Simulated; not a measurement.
# The crystal structure of Bi₄Si₃O₁₂

Bi₄Si₃O₁₂ (space group I4̄3d, No. 220); a = 10.280 Å. The picture shows the structure after relaxing cell and atoms with PBEsol.

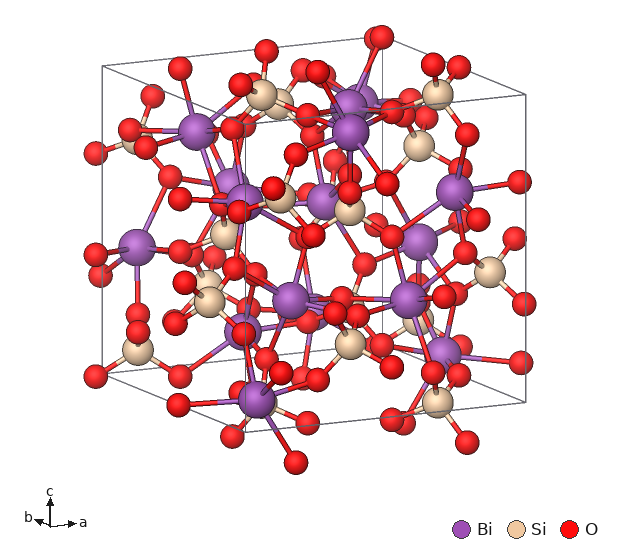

The frame is the conventional cell. Atoms beyond the cell are drawn where they complete the neighbours of those inside.

**How many O atoms surround each Bi, and how far away?** Six O, three at 2.19 Å and three at 2.57 Å.

**How many O atoms surround each Si, and how are they arranged?** Four O, at the corners of a tetrahedron, 1.64 Å away.

**And seen from O: to which atoms is it bound?** To two Bi and one Si.

The structure is taken as given: this run doesn't tell whether it is the form that the compound takes at room conditions.

Cost of the run (cell relaxation, PBEsol, Si3Bi4O12, 38 atoms, k-mesh 4×4×4, cutoff 420 eV): 72 s of wall time on 4 threads of Intel Xeon Platinum 8488C (Sapphire Rapids), shared host.
